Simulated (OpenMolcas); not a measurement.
# Au⁴⁺ among point charges: CASSCF and CASPT2 levels and susceptibility

How does a field of 3 point charges split the states of Au⁴⁺, and what χT follows?

Program: OpenMolcas 26.06. Level of theory: state-averaged CASSCF and CASPT2, spin-orbit coupling by RASSI with atomic mean-field integrals. These are calculated values, not measurements, unless marked.

### Step 1. Starting point

| Item | Value |
| --- | --- |
| Species | Au⁴⁺ (gold, Z = 79, 75 electrons) |
| Basis | ANO-RCC-VDZP [7s6p4d2f], 59 functions |
| Scalar Hamiltonian | DKH2, point nucleus |
| Inactive shells | 1s 2s 2p 3s 3p 3d 4s 4p 4d 4f 5s 5p |
| Active space | 7 electrons in 5 orbitals (5d) |
| Some configurations of this space | 5d7 |
| Orbitals | optimised for each spin and parity, averaged over all roots |

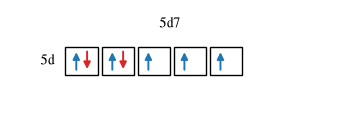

The shells outside the core, filled by Hund's rule for the drawing.

The ion sits among 3 point charges of -2 e arranged as a planar triangle (D3h), 1.94 Å from the ion.

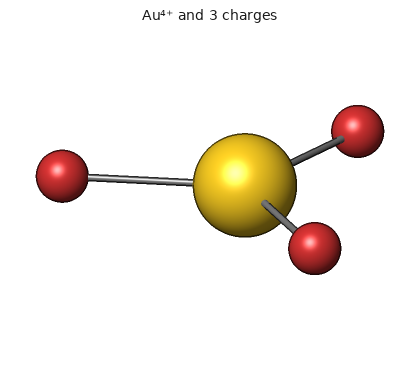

The ion and the point charges (red).

Each step is its own input file, run in one work folder so that later steps find the files of earlier ones. Labels, J, g values, rates, χT and fits are worked out afterwards by a script from the matrices that RASSI stores.

### Step 2. Basis and integrals

File a.inp:

```
&GATEWAY
Coord
1

Au 0.0 0.0 0.0
Basis=ANO-RCC-VDZP
Group=NoSym
NoMove
AngMom=0.0 0.0 0.0
AMFI
XField
3 Angstrom 0
1.940000 0.000000 0.000000 -2.000000
-0.970000 1.680089 0.000000 -2.000000
-0.970000 -1.680089 0.000000 -2.000000
&SEWARD
```

Command:

```
OMP_NUM_THREADS=1 MOLCAS_MEM=1689 MOLCAS_PROJECT=a pymolcas a.inp > a.log
```

The log of the run:

```text
Basis set label: AU.ANO-RCC...7S6P4D2F.

      Electronic valence basis set:
      ------------------
      Associated Effective Charge  79.000000 au
      Associated Actual Charge     79.000000 au
      Nuclear Model: Point charge

      Shell  nPrim  nBasis  Cartesian Spherical Contaminant
         s      24       7        X
         p      21       6        X
         d      15       4                 X
         f      11       2                 X
                  Relativistic Douglas-Kroll-Hess integrals:
                    - DKH order of Hamiltonian: 2
                    - DKH order of Properties : 0
                  Atomic mean-field integrals
```

### Step 3. CASSCF: quartets, 10 roots

File a.inp:

```
&RASSCF
FileOrb=start.orb
Symmetry=1
Spin=4
nActEl=7 0 0
Inactive=34
Ras2=5
CIRoot=10 10 1
SDav=10
CIMx=300
Iter=120 100
PrWF=0.3
OrbListing=Nothing
MaxOrb=0
>>> COPY $Project.JobIph JOB001
```

start.orb holds the contracted functions of the basis, ordered by shell, or the orbitals of the step before.

The log of the run, shortened:

```text
[...]
      Number of active orbitals                  5
[...]
      Spin quantum number                      1.5
[...]
      Active orbitals                            5
[...]
      Number of CSFs                            10
      Number of root(s) required                10
[...]
      Convergence after  9 iterations
[...]
      Natural orbitals and occupation numbers for root  1
      sym 1:   1.026566   1.973434   1.000000   1.973434   1.026566
      Natural orbitals and occupation numbers for root  2
      sym 1:   1.079542   1.920458   1.000000   1.079542   1.920458
      Natural orbitals and occupation numbers for root  3
      sym 1:   1.079542   1.000000   1.920458   1.920458   1.079542
::    RASSCF root number  1 Total energy: -18996.45025799
::    RASSCF root number  2 Total energy: -18996.44845969
::    RASSCF root number  3 Total energy: -18996.44845969
[...]
::    RASSCF root number  7 Total energy: -18996.40146855
::    RASSCF root number  8 Total energy: -18996.36131051
::    RASSCF root number  9 Total energy: -18996.36131050
::    RASSCF root number 10 Total energy: -18996.28638546
```

### Step 4. CASSCF: doublets, 40 roots

File a.inp:

```
&RASSCF
FileOrb=start.orb
Symmetry=1
Spin=2
nActEl=7 0 0
Inactive=34
Ras2=5
CIRoot=40 40 1
SDav=40
CIMx=300
Iter=120 100
PrWF=0.3
OrbListing=Nothing
MaxOrb=0
>>> COPY $Project.JobIph JOB002
```

Command:

```
OMP_NUM_THREADS=1 MOLCAS_MEM=1689 MOLCAS_PROJECT=a pymolcas a.inp > a.log
```

The log of the run, shortened:

```text
[...]
      Number of active orbitals                  5
[...]
      Spin quantum number                      0.5
[...]
      Active orbitals                            5
[...]
      Number of CSFs                            40
      Number of root(s) required                40
[...]
      Convergence after  7 iterations
[...]
      Natural orbitals and occupation numbers for root  1
      sym 1:   1.036900   1.080469   1.029772   1.923476   1.929383
      Natural orbitals and occupation numbers for root  2
      sym 1:   1.035699   1.080612   1.030829   1.929383   1.923476
      Natural orbitals and occupation numbers for root  3
      sym 1:   0.994910   1.999995   1.005100   1.499992   1.500003
::    RASSCF root number  1 Total energy: -18996.37993510
::    RASSCF root number  2 Total energy: -18996.37993510
::    RASSCF root number  3 Total energy: -18996.37920920
[...]
::    RASSCF root number 27 Total energy: -18996.29967008
::    RASSCF root number 28 Total energy: -18996.29967007
::    RASSCF root number 29 Total energy: -18996.26760244
::    RASSCF root number 30 Total energy: -18996.26715317
```

### Step 5. RASSI: spin-orbit coupling between the states

File a.inp:

```
&RASSI
NrOfJobIphs=2 10 40
1 2 3 4 5 6 7 8 9 10
1 2 3 4 5 6 7 8 9 10 11 12 13 14 15 16 17 18 19 20 21 22 23 24 25 26 27
28 29 30 31 32 33 34 35 36 37 38 39 40
IphNames
JOB001
JOB002
EJob
SpinOrbit
DIPRint=1.0
SOCoupling=1000.0
Subsets=2
Property=9
'ANGMOM' 1 'ANGMOM' 2 'ANGMOM' 3 'MLTPL  1' 1 'MLTPL  1' 2 'MLTPL  1' 3
'AMFI' 1 'AMFI' 2 'AMFI' 3
SOProperty=3
'ANGMOM' 1 'ANGMOM' 2 'ANGMOM' 3
```

Command:

```
OMP_NUM_THREADS=1 MOLCAS_MEM=1689 MOLCAS_PROJECT=a pymolcas a.inp > a.log
```

The log of the run:

```text
SPIN-FREE ENERGIES:
  (Shifted by EMIN (a.u.) =     -18996.4502579859)

 SF State       Relative EMIN(au)   Rel lowest level(eV)    D:o, cm**(-1)      L_eff

     1             0.0000000000        0.0000000000              0.0000         2.9
     2             0.0017982951        0.0489341022            394.6802         2.7
     3             0.0017982956        0.0489341169            394.6803         2.7
     4             0.0344536538        0.9375316810           7561.7030         3.0
     5             0.0344536606        0.9375318671           7561.7045         3.0
     6             0.0486727151        1.3244520496          10682.4262         3.0
     7             0.0487894324        1.3276280903          10708.0427         3.0
    11             0.0703228897        1.9135833136          15434.0903         4.3
    12             0.0703228897        1.9135833136          15434.0903         4.3
    13             0.0710487894        1.9333360503          15593.4069         5.0
    14             0.0710487894        1.9333360503          15593.4069         5.0
    15             0.0745949577        2.0298322057          16371.7008         3.6
    16             0.0745949632        2.0298323549          16371.7020         3.6
    17             0.0778452644        2.1182775575          17085.0607         4.1
    18             0.0781134218        2.1255744909          17143.9144         4.1
    19             0.0868002228        2.3619543902          19050.4469         2.1
    20             0.0868002228        2.3619543902          19050.4469         2.1
     8             0.0889474794        2.4203842175          19521.7153         1.6
     9             0.0889474815        2.4203842760          19521.7157         1.6
    21             0.0899446621        2.4475189420          19740.5716         1.8
    22             0.0923362150        2.5125964098          20265.4567         3.1
    23             0.0985814881        2.6825389488          21636.1358         3.9
    24             0.0985814886        2.6825389618          21636.1359         3.9
    25             0.1180489240        3.2122748658          25908.7441         4.7
    26             0.1180489240        3.2122748658          25908.7441         4.7
    27             0.1240536311        3.3756712709          27226.6250         3.2
    28             0.1240536323        3.3756713050          27226.6252         3.2
    29             0.1270140536        3.4562284713          27876.3626         3.0
    30             0.1343227912        3.6551093543          29480.4451         4.6
    31             0.1345564569        3.6614677201          29531.7288         4.6
    32             0.1405466713        3.8244697581          30846.4289         4.3
    33             0.1428043446        3.8859041789          31341.9309         4.1
    34             0.1428043462        3.8859042218          31341.9312         4.1
    35             0.1494422062        4.0665295955          32798.7731         4.4
    36             0.1494422096        4.0665296872          32798.7739         4.4
    37             0.1505879106        4.0977058000          33050.2262         1.9
    38             0.1505879116        4.0977058256          33050.2264         1.9
    10             0.1638725210        4.4591984638          35965.8611         1.3
    39             0.1826555444        4.9703105686          40088.2583         3.3
    40             0.1831048134        4.9825358013          40186.8614         3.3
Eigenvalues of complex Hamiltonian:
   -----------------------------------
  (Shifted by EMIN (a.u.) =     -18996.4502579859)

 SO State       Relative EMIN(au)   Rel lowest level(eV)    D:o, cm**(-1)     J-value

     1            -0.0556067505        0.0000000000              0.0000         4.3
     2            -0.0556067505        0.0000000000              0.0000         4.3
     3            -0.0529285782        0.0728767800            587.7909         3.9
     4            -0.0529285782        0.0728767800            587.7909         3.9
     5            -0.0435342045        0.3285107123           2649.6176         3.6
     6            -0.0435342045        0.3285107123           2649.6176         3.6
     7            -0.0290400264        0.7229173916           5830.7220         3.0
     8            -0.0290400264        0.7229173916           5830.7220         3.0
     9            -0.0237054653        0.8680781922           7001.5228         1.7
    10            -0.0237054653        0.8680781922           7001.5228         1.7
    11            -0.0140338148        1.1312572113           9124.2047         2.1
    12            -0.0140338148        1.1312572113           9124.2047         2.1
    13            -0.0081033945        1.2926321683          10425.7815         2.6
    14            -0.0081033945        1.2926321683          10425.7815         2.6
    15             0.0099098888        1.7827985767          14379.2403         2.3
    16             0.0099098888        1.7827985767          14379.2403         2.3
    17             0.0132733313        1.8743225103          15117.4306         2.5
    18             0.0132733313        1.8743225103          15117.4306         2.5
    19             0.0179632921        2.0019428437          16146.7580         3.0
    20             0.0179632921        2.0019428437          16146.7580         3.0
    21             0.0333807577        2.4214734550          19530.5005         1.6
    22             0.0333807577        2.4214734550          19530.5005         1.6
    23             0.0357051045        2.4847221547          20040.6357         2.3
    24             0.0357051045        2.4847221547          20040.6357         2.3
    25             0.0458159357        2.7598518874          22259.7067         2.2
    26             0.0458159357        2.7598518874          22259.7067         2.2
    27             0.0460092368        2.7651118778          22302.1313         1.3
    28             0.0460092368        2.7651118778          22302.1313         1.3
    29             0.0496703980        2.8647371495          23105.6633         2.8
    30             0.0496703980        2.8647371495          23105.6633         2.8
    31             0.0499390644        2.8720479364          23164.6288         2.2
    32             0.0499390644        2.8720479364          23164.6288         2.2
    33             0.0566587159        3.0548989683          24639.4219         3.0
    34             0.0566587159        3.0548989683          24639.4219         3.0
    35             0.0567752862        3.0580710069          24665.0061         1.9
    36             0.0567752862        3.0580710069          24665.0061         1.9
    37             0.0576326551        3.0814012038          24853.1768         3.6
    38             0.0576326551        3.0814012038          24853.1768         3.6
    39             0.0620631822        3.2019619868          25825.5651         2.6
    40             0.0620631822        3.2019619868          25825.5651         2.6
    41             0.0650237342        3.2825227131          26475.3312         1.7
Weights of the five most important spin-orbit-free states for each spin-orbit state.

 SO State  Total energy (au)           Spin-free states, spin, and weights
 -------------------------------------------------------------------------------------------------------
    1        -0.055607       1 1.5  0.4806    2 1.5  0.1808    3 1.5  0.1808   22 0.5  0.0665   24 0.5  0.0236
    2        -0.055607       1 1.5  0.4806    2 1.5  0.1808    3 1.5  0.1808   22 0.5  0.0665   24 0.5  0.0236
    3        -0.052929       3 1.5  0.2833    2 1.5  0.2833    1 1.5  0.1948   19 0.5  0.0338   20 0.5  0.0338
    4        -0.052929       3 1.5  0.2833    2 1.5  0.2833    1 1.5  0.1948   19 0.5  0.0338   20 0.5  0.0338
    5        -0.043534       2 1.5  0.2844    3 1.5  0.2844    4 1.5  0.1276    5 1.5  0.1276   15 0.5  0.0326
    6        -0.043534       2 1.5  0.2844    3 1.5  0.2844    4 1.5  0.1276    5 1.5  0.1276   15 0.5  0.0326
    7        -0.029040       4 1.5  0.2894    5 1.5  0.2894    6 1.5  0.0917    7 1.5  0.0916   17 0.5  0.0690
    8        -0.029040       4 1.5  0.2894    5 1.5  0.2894    6 1.5  0.0917    7 1.5  0.0916   17 0.5  0.0690
    9        -0.023705       6 1.5  0.3430    7 1.5  0.3419   12 0.5  0.1034   11 0.5  0.1034   26 0.5  0.0311
   10        -0.023705       6 1.5  0.3430    7 1.5  0.3419   12 0.5  0.1034   11 0.5  0.1034   26 0.5  0.0311
   11        -0.014034       1 1.5  0.4632   19 0.5  0.1428   20 0.5  0.1428    3 1.5  0.0409    2 1.5  0.0409
   12        -0.014034       1 1.5  0.4632   19 0.5  0.1428   20 0.5  0.1428    3 1.5  0.0409    2 1.5  0.0409
```

These steps: 7.6 s of run time, 1 thread, shared host.

Spin-free states, with their symmetry labels:

| state | degeneracy | E (cm-1) | free-ion L (%) |
| --- | --- | --- | --- |
| 4A2 | 1 | 0 | F (91) |
| 4E | 2 | 395 | F (79) |
| 4E | 2 | 7562 | F (100) |
| 4A1 | 1 | 10682 | F (100) |
| 4A2 | 1 | 10708 | F (100) |
| 2E | 2 | 15434 | G (67) |
| 2E | 2 | 15593 | H (100) |
| 2E | 2 | 16372 | G (45) |
| 2A2 | 1 | 17085 | G (67) |
| 2A1 | 1 | 17144 | G (67) |
| 2E | 2 | 19050 | D (49) |
| 4E | 2 | 19522 | P (79) |
| 2A2 | 1 | 19741 | P (80) |
| 2A1 | 1 | 20265 | G (50) |
| 2E | 2 | 21636 | G (66) |
| 2E | 2 | 25909 | H (67) |
| 2E | 2 | 27227 | G (45) |
| 2A1 | 1 | 27876 | D (54) |
| 2A1 | 1 | 29480 | H (66) |
| 2A2 | 1 | 29532 | H (66) |
| 2A2 | 1 | 30846 | H (68) |
| 2E | 2 | 31342 | H (55) |
| 2E | 2 | 32799 | H (71) |
| 2E | 2 | 33050 | D (50) |

With spin-orbit coupling:

| E (cm-1) | Degeneracy | Label | 2S+1 | g |
| --- | --- | --- | --- | --- |
| 0.0 | 2 | E1/2 | 4 | 1.38 6.24 6.24 |
| 587.8 | 2 | E3/2 | 4 | 0.00 0.00 4.14 |
| 2650 | 2 | E1/2 | 4 | 0.02 0.02 7.02 |
| 5831 | 2 | E1/2 | 4 | 0.01 0.01 9.02 |
| 7002 | 2 | E3/2 | 4 | 0.00 0.00 11.26 |
| 9124 | 2 | E3/2 | 4 | 0.00 0.00 4.80 |
| 10426 | 2 | E1/2 | 4 | 2.51 3.27 3.27 |
| 14379 | 2 | E1/2 | 4 | 0.15 0.15 1.11 |
| 15117 | 2 | E1/2 | 4 | 0.00 0.00 6.28 |
| 16147 | 2 | E3/2 | 4 | 0.00 0.00 2.99 |
| 19531 | 2 | E1/2 | 4 | 0.01 0.01 8.27 |
| 20041 | 2 | E1/2 | 4 | 0.57 1.23 1.23 |
| 22260 | 2 | E1/2 | 4 | 1.56 1.69 1.69 |
| 22302 | 2 | E1/2 | 4 | 0.01 0.01 5.75 |
| 23106 | 2 | E3/2 | 2 | 0.00 0.00 0.33 |
| 23165 | 2 | E3/2 | 2 | 0.00 0.00 7.68 |
| 24639 | 2 | E1/2 | 2 | 0.88 0.88 7.02 |
| 24665 | 2 | E1/2 | 2 | 0.00 0.00 11.97 |
| 24853 | 2 | E1/2 | 2 | 0.88 0.88 4.67 |
| 25826 | 2 | E3/2 | 4 | 0.00 0.00 1.71 |
| 26475 | 2 | E1/2 | 4 | 0.01 0.01 6.45 |
| 27466 | 2 | E1/2 | 2 | 0.77 4.15 4.15 |
| 28310 | 2 | E1/2 | 4 | 1.49 1.49 1.74 |
| 29112 | 2 | E3/2 | 4 | 0.00 0.00 3.55 |

The table of states holds 24 of 33 computed; the rest, higher up, is left out. Labels of spin-orbit levels are those of the rotation subgroup (D3 for D3h). Principal g values are given for doublets only; a zero marks a field direction without first-order Zeeman splitting.

Powder χT (cm³ K/mol): 2.51 at 2 K, 2.52 at 5 K, 2.55 at 10 K, 2.60 at 20 K, 2.76 at 50 K, 3.03 at 100 K, 3.29 at 150 K, 3.51 at 200 K, 3.69 at 250 K, 3.83 at 300 K.

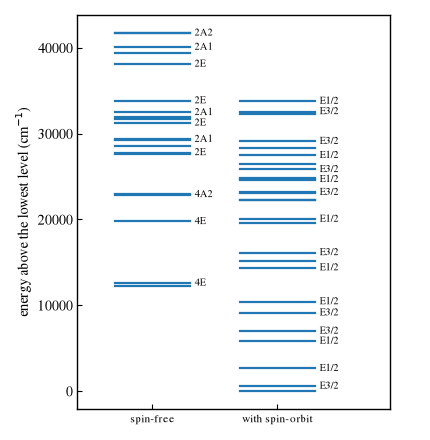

The states in the field without (left) and with (right) spin-orbit coupling.

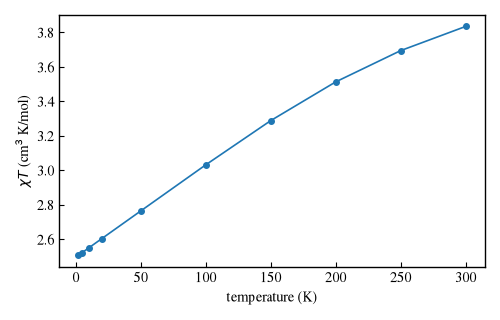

χT against temperature.

Orbitals of the lowest block (energies include the constant potential of the surroundings):

| shell | space | energy (hartree) | mean occupation | ⟨r²⟩ (bohr²) |
| --- | --- | --- | --- | --- |
| 1s | inactive | -2976.2569 | 2.000 | 0.000362 |
| 2s | inactive | -531.3769 | 2.000 | 0.00591 |
| 2p | inactive | -461.8905 | 6.000 | 0.00497 |
| 3s | inactive | -128.1789 | 2.000 | 0.0385 |
| 3p | inactive | -107.5489 | 6.000 | 0.0394 |
| 3d | inactive | -84.3344 | 10.000 | 0.0330 |
| 4s | inactive | -29.4072 | 2.000 | 0.187 |
| 4p | inactive | -22.4849 | 6.000 | 0.212 |
| 4d | inactive | -13.7698 | 10.000 | 0.242 |
| 4f | inactive | -4.1099 | 14.000 | 0.295 |
| 5s | inactive | -4.9665 | 2.000 | 0.985 |
| 5p | inactive | -2.9945 | 6.000 | 1.26 |
| 5d | RAS2 |  | 7.000 | 2.25 |

### Step 6. CASPT2: IPEA 0.25, imaginary shift 0.1 (closed shells correlated: 4f 5s 5p)

File a.inp:

```
>>> COPY JOB001 $Project.JobIph
&CASPT2
Multistate=10 1 2 3 4 5 6 7 8 9 10
NoMult
Frozen=23
IPEA=0.25
Imaginary=0.1
MaxIter=60
WThr=0.0 0.3 0.05
PrWF=0.5
NoMix
>>> COPY JOB002 $Project.JobIph
&CASPT2
Multistate=40 1 2 3 4 5 6 7 8 9 10 11 12 13 14 15 16 17 18 19 20 21 22
23 24 25 26 27 28 29 30 31 32 33 34 35 36 37 38 39 40
NoMult
Frozen=23
IPEA=0.25
Imaginary=0.1
MaxIter=60
WThr=0.0 0.3 0.05
PrWF=0.5
NoMix
```

Command:

```
OMP_NUM_THREADS=1 MOLCAS_MEM=1689 MOLCAS_PROJECT=a pymolcas a.inp > a.log
```

The log of the run, shortened:

```text
[...]
      Active orbitals                            5
[...]
      E2 (Variational):          -0.2505219312
      Total energy:          -18996.7007799171
[...]
::    CASPT2 Root  1     Total energy: -18996.70077992
::    CASPT2 Root  2     Total energy: -18996.70144787
[...]
::    CASPT2 Root 27     Total energy: -18996.56109704
::    CASPT2 Root 28     Total energy: -18996.56110284
::    CASPT2 Root 29     Total energy: -18996.52972967
::    CASPT2 Root 30     Total energy: -18996.52940350
```

This run took 7.7 s in all on 1 thread, shared host.

SS-CASPT2: lowest energy less the reference's lowest, -0.2512 hartree; reference weights 0.948 to 0.955.

States without spin-orbit coupling:

| state | degeneracy | E (cm-1) | free-ion L (%) |
| --- | --- | --- | --- |
| 4E | 2 | 0 | F (79) |
| 4A2 | 1 | 147 | F (91) |
| 4E | 2 | 7845 | F (100) |
| 4A1 | 1 | 10874 | F (100) |
| 4A2 | 1 | 10890 | F (100) |
| 2E | 2 | 14490 | G (45) |
| 2E | 2 | 14513 | H (100) |
| 2E | 2 | 14727 | G (67) |
| 2A2 | 1 | 15688 | G (67) |
| 2A1 | 1 | 15729 | G (67) |
| 2E | 2 | 16278 | D (49) |
| 2A2 | 1 | 17310 | P (80) |
| 4E | 2 | 18277 | P (79) |
| 2A1 | 1 | 18350 | G (50) |
| 2E | 2 | 20084 | G (66) |
| 2E | 2 | 24997 | H (67) |
| 2E | 2 | 25343 | G (45) |
| 2A1 | 1 | 26133 | D (54) |
| 2A1 | 1 | 28596 | H (66) |
| 2A2 | 1 | 28631 | H (66) |
| 2A2 | 1 | 29375 | H (68) |
| 2E | 2 | 29993 | H (55) |
| 2E | 2 | 30803 | D (50) |
| 2E | 2 | 32010 | H (71) |

With spin-orbit coupling:

| E (cm-1) | Degeneracy | Label | 2S+1 | g |
| --- | --- | --- | --- | --- |
| 0 | 2 | E1/2 | 4 | 1.35 6.19 6.19 |
| 350 | 2 | E3/2 | 4 | 0.00 0.00 4.07 |
| 2570 | 2 | E1/2 | 4 | 0.01 0.01 7.02 |
| 6100 | 2 | E1/2 | 4 | 0.00 0.00 8.96 |
| 7220 | 2 | E3/2 | 4 | 0.00 0.00 11.20 |
| 8430 | 2 | E3/2 | 4 | 0.00 0.00 4.71 |
| 9930 | 2 | E1/2 | 4 | 2.59 2.84 2.84 |
| 14000 | 2 | E1/2 | 4 | 0.58 0.58 0.98 |
| 15230 | 2 | E1/2 | 4 | 0.00 0.00 6.25 |
| 16310 | 2 | E3/2 | 4 | 0.00 0.00 3.19 |
| 19400 | 2 | E1/2 | 4 | 0.10 1.60 1.60 |
| 19930 | 2 | E1/2 | 4 | 0.00 0.00 8.25 |
| 21420 | 2 | E1/2 | 4 | 1.41 1.47 1.47 |
| 21620 | 2 | E1/2 | 4 | 0.00 0.00 6.11 |
| 21980 | 2 | E3/2 | 2 | 0.00 0.00 2.33 |
| 22860 | 2 | E3/2 | 2 | 0.00 0.00 9.59 |
| 23940 | 2 | E1/2 | 2 | 0.00 0.00 11.97 |
| 24050 | 2 | E1/2 | 2 | 0.12 0.12 4.88 |
| 24380 | 2 | E1/2 | 2 | 0.12 0.12 7.23 |
| 25420 | 2 | E3/2 | 4 | 0.00 0.00 1.75 |
| 26130 | 2 | E1/2 | 4 | 0.00 0.00 6.08 |
| 26470 | 2 | E1/2 | 2 | 0.76 4.26 4.26 |
| 27590 | 2 | E1/2 | 4 | 1.08 1.08 1.57 |
| 28300 | 2 | E3/2 | 4 | 0.00 0.00 3.62 |

Powder χT (cm³ K/mol): 2.47 at 2 K, 2.50 at 5 K, 2.54 at 10 K, 2.63 at 20 K, 2.89 at 50 K, 3.30 at 100 K, 3.61 at 150 K, 3.80 at 200 K, 3.92 at 250 K, 3.99 at 300 K.

### Step 7. The methods side by side

A. CASSCF
B. SS-CASPT2, IPEA 0.25, imaginary shift 0.1 (closed shells correlated: 4f 5s 5p)

| method | ground state | first state of that spin (cm-1) | first gap with spin-orbit (cm-1) | χT at 300 K |
| --- | --- | --- | --- | --- |
| A | 4A2 | 4E 394.7 | 587.8 | 3.83 |
| B | 4E | 4A2 146.5 | 353.7 | 3.99 |

[end of part 1 of 2]
